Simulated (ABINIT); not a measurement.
# Phonon branches of Cs

Cs, cubic, space group Im3̄m (No. 229), with a = 6.163 Å. Frequencies computed with PBE in ABINIT by linear response on a 6 × 6 × 6 mesh of wavevectors, at the computed lattice constants. The density of states beside it is slightly smoothed.

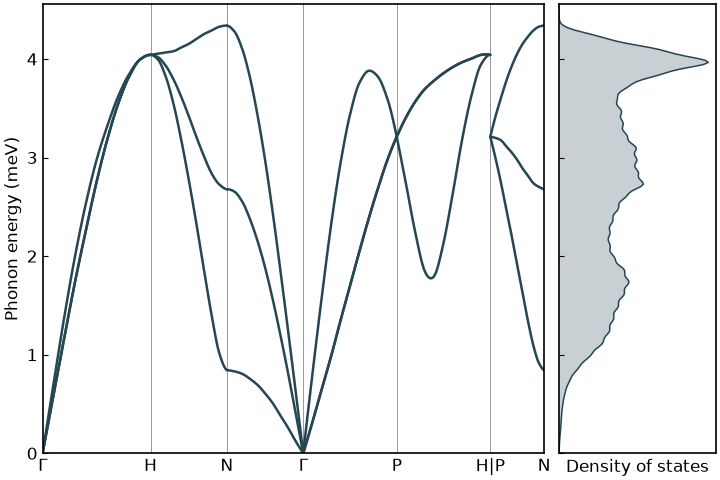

The highest frequency on these lines is 4.3 meV, at N. The slopes of the acoustic branches next to Γ give speeds of sound towards H of 0.9 km/s for the two transverse waves and 1.0 km/s for the longitudinal one. Along Γ–P, for example, the two lowest branches coincide: they are the transverse acoustic pair, which reaches 3.2 meV at P. With these modes the heat capacity at 300 K is 100 % of the Dulong–Petit value.

```
point  frequencies (meV)
    Γ           0.0 (3×)
    H           4.0 (3×)
    N      0.8, 2.7, 4.3
    P           3.2 (3×)
```

Wall times in the study that this comes from, which may hold more runs than are used here (ABINIT, PBE, Cs, 1 atom, k-mesh 6×6×6, cutoff 19 Ha), on shared hosts:

| run | q-mesh | hardware | wall time |
| --- | --- | --- | --- |
| single point | – | 4 MPI ranks of AMD EPYC 7R43 (Zen 3) | 6.5 s |
| phonons by linear response | 6×6×6 | 4 MPI ranks of AMD EPYC 7R43 (Zen 3) | 23 min |
| phonon dispersion | 6×6×6 | 1 thread of AMD EPYC 7R43 (Zen 3) | 0.81 s |

Each time is that of one step. Some steps read the files of earlier runs, which need not all be listed here.
